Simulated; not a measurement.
# Mn₃PdN: which moments are parallel?

Mn₃PdN (space group Pm3̄m, No. 221). Collinear spins, PBEsol. Arrows show the moments; their direction in space is only a way to draw them. Other atoms are drawn small. Thin lines mark a cell that repeats in the calculation.

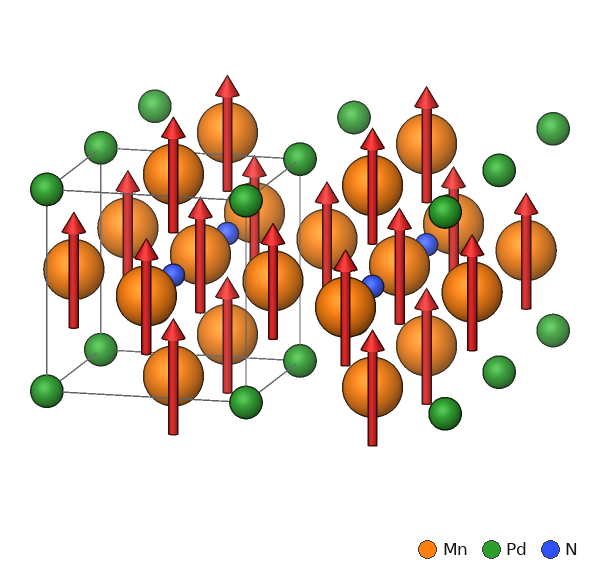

The Mn atoms carry 2.76 μB each, as the program attributes them to the atoms. Weaker moments, up to 0.38 μB on Pd and 0.10 μB on N, have no arrow. All Mn moments point the same way: the order is ferromagnetic. Whether this order is the lowest in energy takes runs of other orders to tell.

The run (SCF, PBEsol, spin-polarised, Mn3PdN, 5 atoms, k-mesh 10×10×10, cutoff 420 eV) took 6.9 s on 4 threads of Arm Neoverse V1, shared host.
